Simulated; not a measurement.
# The two refractive indices of MoSe₂

MoSe₂ (space group P6₃/mmc, No. 194), a = 3.288 Å and c = 12.900 Å. The program computed the response with PBEsol, from independent transitions between the bands, on a mesh of 9 × 9 × 2 k-points.

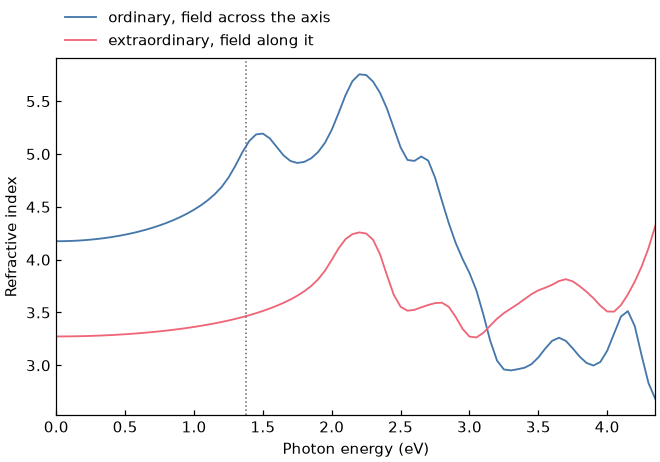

| photon energy (eV) | ordinary | extraordinary | difference |
| --- | --- | --- | --- |
| 0 | 4.175 | 3.273 | −0.902 |
| 1 | 4.473 | 3.363 | −1.110 |

In this calculation the crystal is optically negative below the gap: light polarised along the optic axis sees the lower index, and the difference far below the gap is −0.902. At 1.3 eV, just below the smallest vertical gap on the mesh of 1.38 eV, it is −1.449. The dotted line marks that gap. Local fields are left out. They act differently on the two directions and can change the difference.

Weak waves in the curves can still stem from the k-mesh. The smallest gap of all, 0.90 eV on the mesh, is indirect; the weak absorption that sets in there needs phonons and is missing here. Since PBEsol tends to underestimate gaps, a measured index is probably lower.

Cost of the run (SCF and optical response, PBEsol, MoSe2, 6 atoms, k-mesh 8×8×2, cutoff 420 eV, dense mesh 9×9×2): 97 s of wall time on 4 threads of Arm Neoverse V2, shared host.
